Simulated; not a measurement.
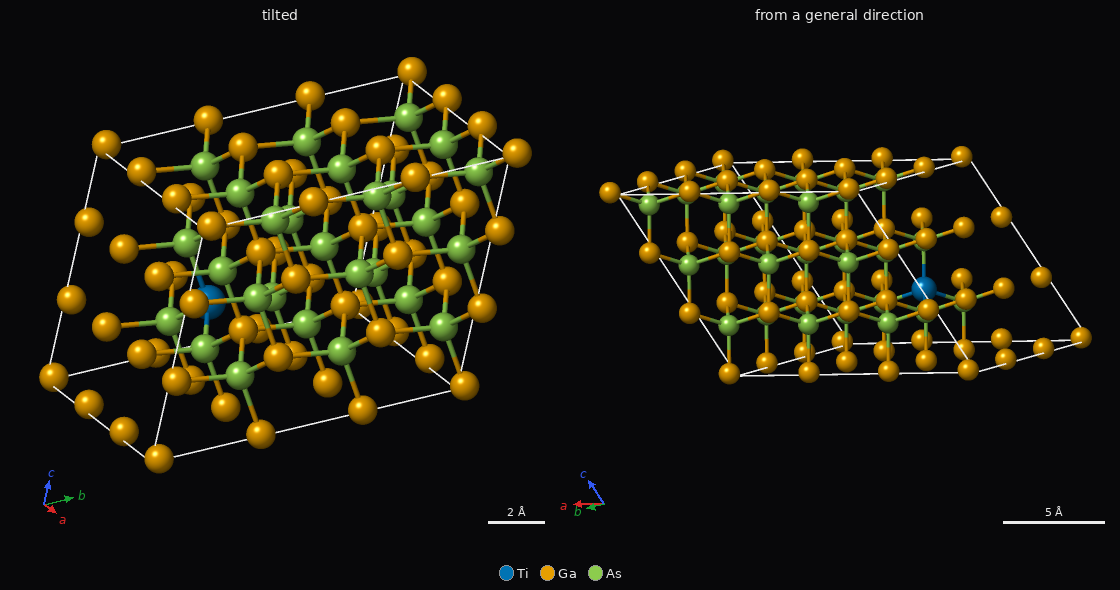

Crystal structure, ball-and-stick style, seen slightly off an axis and from a general direction. The wireframe shows the supercell. The host is GaAs, in a cell of 54 sites, and the cell carries a charge of -1.

### Which defect is modelled here, and what are its neighbours?

Titanium on a gallium site (a substitutional impurity). It is bonded to four As in a tetrahedral arrangement at about 2.4 Å.

Results below were computed with an electronic-structure code, DFT LDA, scalar-relativistic, plane waves, PAW; the settings were 420 eV cutoff, a 2×2×2 mesh of k-points, Gaussian smearing of 0.02 eV, collinear spins.

### Does the cell have a net magnetic moment?

Yes, a net moment of 1.7 μB per cell in this solution, though bands are partly filled on the k-mesh, so it needn't be a moment of the defect.

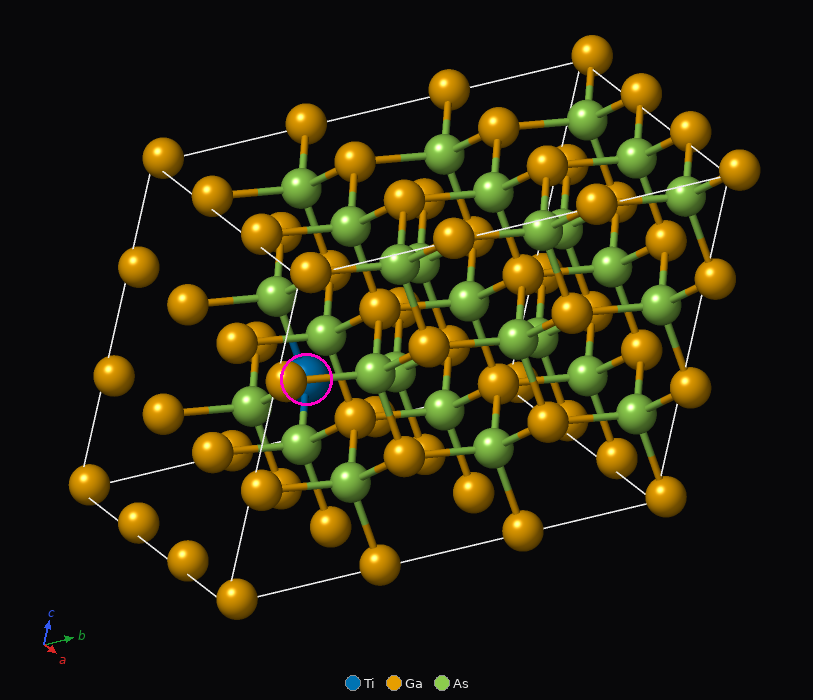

The same cell with a ring at the defect's site.

The atoms were relaxed in the host's cell with DFT LDA, scalar-relativistic, plane waves, PAW.

Run time: the LDA relaxation behind this (54 atoms in its input) took 6.1 min of wall time on 8 threads of Intel Xeon 6975P-C (Granite Rapids), with a peak memory of 15 GiB. The machine was shared, and the program was a development build.
